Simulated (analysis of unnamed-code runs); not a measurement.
# Gap states of Ag_Y in a monolayer of YCl₃

Ag on a Y site (Ag_Y) in a single layer of YCl₃, cut from the C2/m crystal, in a cell of 32 atoms before the defect (PBE). Dots mark filled levels, one electron each. Some lines hold two levels or more.

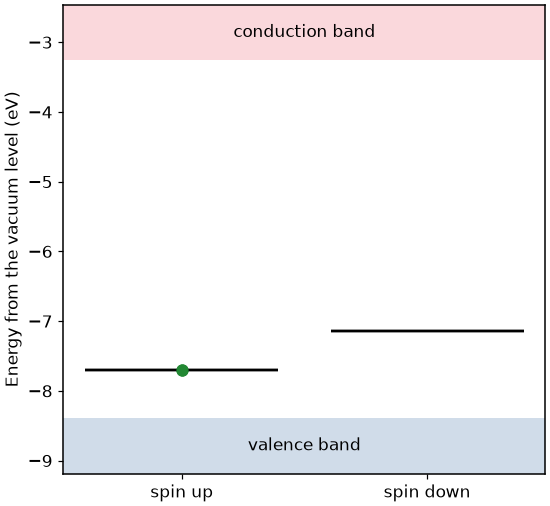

The host's gap runs from 8.39 to 3.26 eV below the vacuum, so it is 5.13 eV wide. PBE makes the gap too small as a rule. More than 0.15 eV from its edges the defect has two filled levels, 0.69 eV (spin up) and 0.69 eV (spin up) above the valence edge, and two empty ones, 1.25 eV (spin down) and 1.25 eV (spin down) above the valence edge. With a total moment of 2 μB the two spins have different levels. The neutral defect costs −0.48 eV under Cl-rich and 8.94 eV under Y-rich conditions, with Ag taken from the pure element. A state with 0 μB lies only 0.02 eV higher, so which of them is lowest can hang on the functional. Five more levels (five filled) lie closer to the band edges and are left out, since in such a cell they can't be told from the host's. The layer was cut from the bulk crystal; whether it can stand alone isn't tested. These are one-particle levels of the neutral defect at the zone centre; they show where charge could go, not at which Fermi level the charge changes.

Values given without a source come from calculations.

Wall times in the study that this comes from, which may hold more runs than are used here (cutoff 420 eV), all on 4 threads of Arm Neoverse V1, shared host:

| run | level | formula | atoms | k-mesh | wall time |
| --- | --- | --- | --- | --- | --- |
| cell relaxation | PBE | YCl3 | 8 | 6×6×1 | 54 s |
| SCF | PBE | YCl3 | 32 | 2×2×1 | 17 s |
| relaxation of atoms | PBE | YCl3 | 32 | 2×2×1 | 94 s |
| SCF and bands | PBE | YCl3 | 8 | 4×4×1 | 37 s |
| relaxation of atoms | PBE | Y7AgCl24 | 32 | 2×2×1 | 8.6 min |
| relaxation of atoms | PBE, spin-polarised | Y7AgCl24 | 32 | 2×2×1 | 7.2 min |
| SCF | PBE | Y7AgCl24 | 32 | 2×2×1 | 2.7 min |
| SCF | PBE, spin-polarised | Y7AgCl24 | 32 | 2×2×1 | 6 min |
